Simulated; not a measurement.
**FH₃O₂SSi: one molecule under many settings**

Aim: run FH₃O₂SSi under a spread of inputs, and see what each costs and gives.

The runs use an electronic-structure code, Gaussian basis; the settings change from run to run.

### 1 The relaxed structure

The geometry comes from an earlier relaxation with PBE0-D4 in a triple-zeta def2 set; it is a stationary point, not always the lowest conformer.

SMILES `O[Si](O)(F)S`, 8 atoms, charge 0, spin multiplicity 1.

Atoms are counted from 1 here; the program's logs count them from 0.

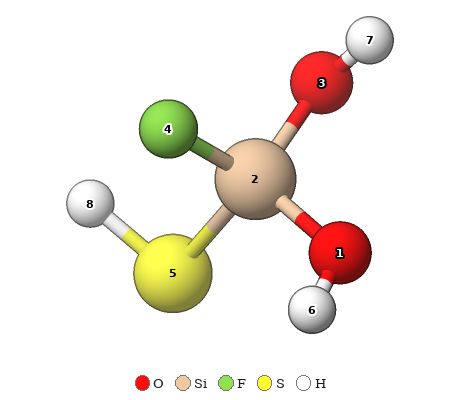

The geometry (oxygen red, silicon light orange, fluorine green, sulfur yellow, hydrogen white); atoms are numbered from 1 in the order of the file.

### 2 r2SCAN50/aug-cc-pVTZ

This run has a grid of angular degree 11, D3(BJ) dispersion, high accuracy.

in.yaml

```yaml
crystal:
  periodic: [false, false, false]
  atoms:
    - {symbol: O, position_ang: [0.170461, 1.617513, 0.221427]}
    - {symbol: Si, position_ang: [0.036673, 0.029372, -0.095763]}
    - {symbol: O, position_ang: [1.523667, -0.586193, -0.266918]}
    - {symbol: F, position_ang: [-0.781830, -0.176642, -1.447417]}
    - {symbol: S, position_ang: [-1.003761, -0.950635, 1.454979]}
    - {symbol: H, position_ang: [-0.632742, 2.138324, 0.272006]}
    - {symbol: H, position_ang: [2.128762, -0.142802, -0.864803]}
    - {symbol: H, position_ang: [-1.348930, -1.986037, 0.670689]}
basis:
  gaussian: {orbitals: aug-cc-pVTZ, final_grid: {core_spheres: 5, valence_spheres: 4, degree: 11}}
hamiltonian: {xc: {name: r2SCAN50}, dispersion: d3bj}
accuracy: high
```

Started as:

```console
dft run in.yaml --threads 4 --pin off --events-out ev --progress --plain --max-ram 10444MiB
```

Log:

```text
Warning: the engine holds no damping parameters fitted to this dispersion correction and functional, so the run takes those fitted to r2scan50 beside the three-body term, which d3bj leaves out (hamiltonian.dispersion, under Limitations)
Functional definition: r2SCAN50
  name "r2SCAN50"
  cite "Bursch, Neugebauer, Ehlert & Grimme, J. Chem. Phys. 156, 134105 (2022) doi:10.1063/5.0086040"
  cite "Furness, Kaplan, Ning, Perdew & Sun, J. Phys. Chem. Lett. 11, 8208 (2020) doi:10.1021/acs.jpclett.0c02405"
  cite "Furness, Kaplan, Ning, Perdew & Sun, J. Phys. Chem. Lett. 11, 9248 (2020) doi:10.1021/acs.jpclett.0c03077"
  parent r2scan
  parameter a = 0.5
  parameter k0 = 0.174
  parameter k1 = 0.065
  parameter a1 = 4.9479
  exchange = (1 - a)*r2scan_x(k0 = k0, k1 = k1, a1 = a1) + a*exact_x
  correlation = r2scan_c
4742 factors; integrals over basis functions are off by at most 3.7e-9 eV
mean field evaluation 1: about -25568.9540 eV, gradient 6.6e1 eV
mean field evaluation 2: about -25568.1934 eV, gradient 6.9e1 eV
mean field evaluation 4: about -25575.3668 eV, gradient 1.8e0 eV
mean field evaluation 8: about -25575.5566 eV, gradient 3.8e-1 eV
mean field evaluation 16: about -25575.5570 eV, gradient 1.3e-4 eV
mean field -25575.55699988 eV, -939.8843840104 hartree, gradient 2.6e-8 eV, S^2 0.000000; 0 other end points of the search recorded, 0 dependent functions left out
reference -25575.55700124 eV, -939.8843840603 hartree; 29, 29 occupied and 278, 278 virtual orbitals, 4742 factors
Total energy: -25575.61971938 eV, -939.8866889096 hartree
```

Wall time 21 s (4 threads of Arm Neoverse V2, shared host); peak memory 3 GiB.

### 3 rPW86-PBE/cc-pVTZ-DK

Options: density fitting with def2-universal-jkfit, D4 dispersion.

in.yaml, as its differences from that of step 2:

```diff
@@ -12,4 +12,3 @@
 basis:
-  gaussian: {orbitals: aug-cc-pVTZ, final_grid: {core_spheres: 5, valence_spheres: 4, degree: 11}}
-hamiltonian: {xc: {name: r2SCAN50}, dispersion: d3bj}
-accuracy: high
+  gaussian: {orbitals: cc-pVTZ-DK, fitting: {mean_field: def2-universal-jkfit}}
+hamiltonian: {xc: {name: rPW86-PBE}, dispersion: d4}
```

The command is unchanged.

Log:

```text
Functional definition: rPW86-PBE
  name "rPW86-PBE"
  cite "Murray, Lee & Langreth, J. Chem. Theory Comput. 5, 2754 (2009) doi:10.1021/ct900365q"
  cite "Perdew, Burke & Ernzerhof, Phys. Rev. Lett. 77, 3865 (1996) doi:10.1103/PhysRevLett.77.3865"
  parent pbe
  exchange = rpw86_x
  correlation = pbe_c
541 factors; integrals over basis functions are off by at most 1.0e0 eV
mean field evaluation 1: about -25649.6984 eV, gradient 9.5e1 eV
mean field evaluation 2: about -25603.9824 eV, gradient 1.8e2 eV
mean field evaluation 4: about -25662.7504 eV, gradient 1.4e1 eV
mean field evaluation 8: about -25663.0370 eV, gradient 6.7e-2 eV
mean field evaluation 16: about -25663.0363 eV, gradient 4.1e-5 eV
mean field -25663.03627286 eV, -943.0991879967 hartree, gradient 4.1e-5 eV, S^2 0.000000; 0 other end points of the search recorded, 0 dependent functions left out
reference -25663.03636984 eV, -943.0991915606 hartree; 29, 29 occupied and 171, 171 virtual orbitals, 541 factors
Total energy: -25663.26180803 eV, -943.1074762616 hartree
Relativity: scalar
```

It took 2.6 s on 4 threads of Arm Neoverse V2, shared host.

### 4 r2SCAN/STO-3G

This run has atoms shaken by 0.15 Å, a point charge of 0.50 e beside it, D4 dispersion, high accuracy, the search for lower states set to off.

in.yaml

```yaml
crystal:
  periodic: [false, false, false]
  atoms:
    - {symbol: O, position_ang: [0.125626, 1.586930, 0.195574]}
    - {symbol: Si, position_ang: [0.057243, 0.050541, -0.055166]}
    - {symbol: O, position_ang: [1.385101, -0.642816, -0.207405]}
    - {symbol: F, position_ang: [-0.670310, -0.067099, -1.373965]}
    - {symbol: S, position_ang: [-0.894723, -0.863996, 1.452641]}
    - {symbol: H, position_ang: [-0.804713, 2.204400, 0.090691]}
    - {symbol: H, position_ang: [1.934352, -0.202615, -0.619557]}
    - {symbol: H, position_ang: [-1.007566, -1.930603, 1.013454]}
basis:
  gaussian: {orbitals: STO-3G, point_charges: [{charge: 0.50, position_ang: [4.858, -0.427, -0.722]}]}
hamiltonian: {xc: {name: r2SCAN}, dispersion: d4}
accuracy: high
scf: {lower_state_search: off}
output: {forces: true}
```

The command is unchanged.

Log, cut to the lines that bear on the results:

```text
Functional definition: r2SCAN
  name "r2SCAN"
  cite "Furness, Kaplan, Ning, Perdew & Sun, J. Phys. Chem. Lett. 11, 8208 (2020) doi:10.1021/acs.jpclett.0c02405"
  cite "Furness, Kaplan, Ning, Perdew & Sun, J. Phys. Chem. Lett. 11, 9248 (2020) doi:10.1021/acs.jpclett.0c03077"
  parent r2scan
[...]
772 factors; integrals over basis functions are off by at most 4.6e-8 eV
[...]
mean field -25258.83391296 eV, -928.2450252488 hartree, gradient 7.7e-8 eV, S^2 0.000000; 0 other end points of the search recorded, 0 dependent functions left out
[...]
reference -25258.83391339 eV, -928.2450252645 hartree; 29, 29 occupied and 7, 7 virtual orbitals, 772 factors
Total energy: -25258.87893838 eV, -928.2466799025 hartree
Atom 0 at     0.125626     1.586930     0.195574 Å, force    -1.797506     8.064319     0.958490 eV/Å
Atom 1 at     0.057243     0.050541    -0.055166 Å, force    -5.003619    -0.119939     2.271646 eV/Å
Atom 2 at     1.385101    -0.642816    -0.207405 Å, force    -4.895161   -11.723590     8.310812 eV/Å
Atom 3 at    -0.670310    -0.067099    -1.373965 Å, force    -2.931144    -0.883213    -5.266060 eV/Å
Atom 4 at    -0.894723    -0.863996     1.452641 Å, force    -0.872096     7.859047     6.749357 eV/Å
Atom 5 at    -0.804713     2.204400     0.090691 Å, force     3.560261    -3.090586     0.317255 eV/Å
Atom 6 at     1.934352    -0.202615    -0.619557 Å, force    12.663416     9.208526    -9.273448 eV/Å
Atom 7 at    -1.007566    -1.930603     1.013454 Å, force    -0.780600    -9.270917    -4.099977 eV/Å
Dipole moment:    -0.014788     0.169492    -0.304445 e Å
Checks for a lower state left out: stability, starts, cluster_reference, orbital_swaps, neighbouring_geometries, increment
```

Run time: 1.6 s. Hardware: 4 threads of Arm Neoverse V2, shared host.

Largest force 18.198 eV/Å, dipole 1.68 D.

### 5 B97/aug-cc-pVTZ

Options: atoms shaken by 0.03 Å, a grid of angular degree 47, finite nuclei.

in.yaml

```yaml
crystal:
  periodic: [false, false, false]
  atoms:
    - {symbol: O, position_ang: [0.228387, 1.585120, 0.253009]}
    - {symbol: Si, position_ang: [0.016559, -0.027401, -0.113659]}
    - {symbol: O, position_ang: [1.547068, -0.584292, -0.311224]}
    - {symbol: F, position_ang: [-0.785202, -0.213587, -1.421215]}
    - {symbol: S, position_ang: [-1.013118, -0.996378, 1.434373]}
    - {symbol: H, position_ang: [-0.687467, 2.041616, 0.230686]}
    - {symbol: H, position_ang: [2.101916, -0.131695, -0.864498]}
    - {symbol: H, position_ang: [-1.329476, -1.953021, 0.673381]}
basis:
  gaussian: {orbitals: aug-cc-pVTZ, final_grid: {core_spheres: 20, valence_spheres: 16, degree: 47}, nuclear_model: gaussian}
hamiltonian: {xc: {name: B97}}
output: {forces: true}
```

Same command.

Log, cut to the lines that bear on the results:

```text
Functional definition: B97
  name "B97"
  cite "Becke, J. Chem. Phys. 107, 8554 (1997) doi:10.1063/1.475007"
[...]
      + integral(e_c_pw_opposite_spin*poly(b97_u_opposite, cos0, cos1, cos2))
1528 factors; their error is unknown
[...]
mean field -25576.77704624 eV, -939.9292198873 hartree, gradient 1.8e-5 eV, S^2 0.000000; 0 other end points of the search recorded, 0 dependent functions left out
[...]
reference -25576.77708353 eV, -939.9292212577 hartree; 29, 29 occupied and 278, 278 virtual orbitals, 1528 factors
Total energy: -25576.77708353 eV, -939.9292212577 hartree
Atom 0 at     0.228387     1.585120     0.253009 Å, force    -2.903205     0.614991    -0.304337 eV/Å
Atom 1 at     0.016559    -0.027401    -0.113659 Å, force     2.315814     1.110761     1.752691 eV/Å
Atom 2 at     1.547068    -0.584292    -0.311224 Å, force    -2.347630    -2.002900     2.143094 eV/Å
Atom 3 at    -0.785202    -0.213587    -1.421215 Å, force    -1.287844    -0.238485    -2.026643 eV/Å
Atom 4 at    -1.013118    -0.996378     1.434373 Å, force     0.504310     1.757299     1.911688 eV/Å
Atom 5 at    -0.687467     2.041616     0.230686 Å, force     2.364929    -0.821561     0.163324 eV/Å
Atom 6 at     2.101916    -0.131695    -0.864498 Å, force     2.142554     1.741379    -2.100524 eV/Å
Atom 7 at    -1.329476    -1.953021     0.673381 Å, force    -0.788928    -2.161485    -1.539293 eV/Å
Dipole moment:    -0.150123     0.114249    -0.175793 e Å
```

Wall time 8.5 s (4 threads of Arm Neoverse V2, shared host); peak memory 1.2 GiB.

Largest force 3.757 eV/Å, dipole 1.24 D.

### 6 revPBE0/pcseg-2

Set apart from the defaults: high accuracy.

in.yaml

```yaml
crystal:
  periodic: [false, false, false]
  atoms:
    - {symbol: O, position_ang: [0.170461, 1.617513, 0.221427]}
    - {symbol: Si, position_ang: [0.036673, 0.029372, -0.095763]}
    - {symbol: O, position_ang: [1.523667, -0.586193, -0.266918]}
    - {symbol: F, position_ang: [-0.781830, -0.176642, -1.447417]}
    - {symbol: S, position_ang: [-1.003761, -0.950635, 1.454979]}
    - {symbol: H, position_ang: [-0.632742, 2.138324, 0.272006]}
    - {symbol: H, position_ang: [2.128762, -0.142802, -0.864803]}
    - {symbol: H, position_ang: [-1.348930, -1.986037, 0.670689]}
basis:
  gaussian: {orbitals: pcseg-2}
hamiltonian: {xc: {name: revPBE0}}
accuracy: high
output: {forces: true}
```

Launched as before.

Log, cut to the lines that bear on the results:

```text
Functional definition: revPBE0
  name "revPBE0"
  cite "Zhang & Yang, Phys. Rev. Lett. 80, 890 (1998) doi:10.1103/PhysRevLett.80.890"
  cite "Adamo & Barone, J. Chem. Phys. 110, 6158 (1999) doi:10.1063/1.478522"
  cite "Perdew, Burke & Ernzerhof, Phys. Rev. Lett. 77, 3865 (1996) doi:10.1103/PhysRevLett.77.3865"
[...]
3570 factors; integrals over basis functions are off by at most 9.1e-9 eV
[...]
mean field -25575.62372995 eV, -939.8868362953 hartree, gradient 5.1e-8 eV, S^2 0.000000; 0 other end points of the search recorded, 0 dependent functions left out
[...]
reference -25575.62373377 eV, -939.8868364357 hartree; 29, 29 occupied and 171, 171 virtual orbitals, 3570 factors
Total energy: -25575.62373377 eV, -939.8868364357 hartree
Atom 0 at     0.170461     1.617513     0.221427 Å, force    -0.119970     0.185552     0.011559 eV/Å
Atom 1 at     0.036673     0.029372    -0.095763 Å, force    -0.005010    -0.011482     0.019802 eV/Å
Atom 2 at     1.523667    -0.586193    -0.266918 Å, force     0.189244     0.018882    -0.108166 eV/Å
Atom 3 at    -0.781830    -0.176642    -1.447417 Å, force    -0.049835    -0.002331    -0.093014 eV/Å
Atom 4 at    -1.003761    -0.950635     1.454979 Å, force    -0.068212    -0.068265     0.082097 eV/Å
Atom 5 at    -0.632742     2.138324     0.272006 Å, force     0.116138    -0.043991    -0.002451 eV/Å
Atom 6 at     2.128762    -0.142802    -0.864803 Å, force    -0.062673    -0.068635     0.078837 eV/Å
Atom 7 at    -1.348930    -1.986037     0.670689 Å, force     0.000316    -0.009731     0.011335 eV/Å
Dipole moment:    -0.040169     0.193590    -0.163300 e Å
```

It took 12 s on 4 threads of Arm Neoverse V2, shared host; peak memory 1.1 GiB.

Largest force 0.221 eV/Å, dipole 1.23 D.

(Continued in part 2 of 2.)
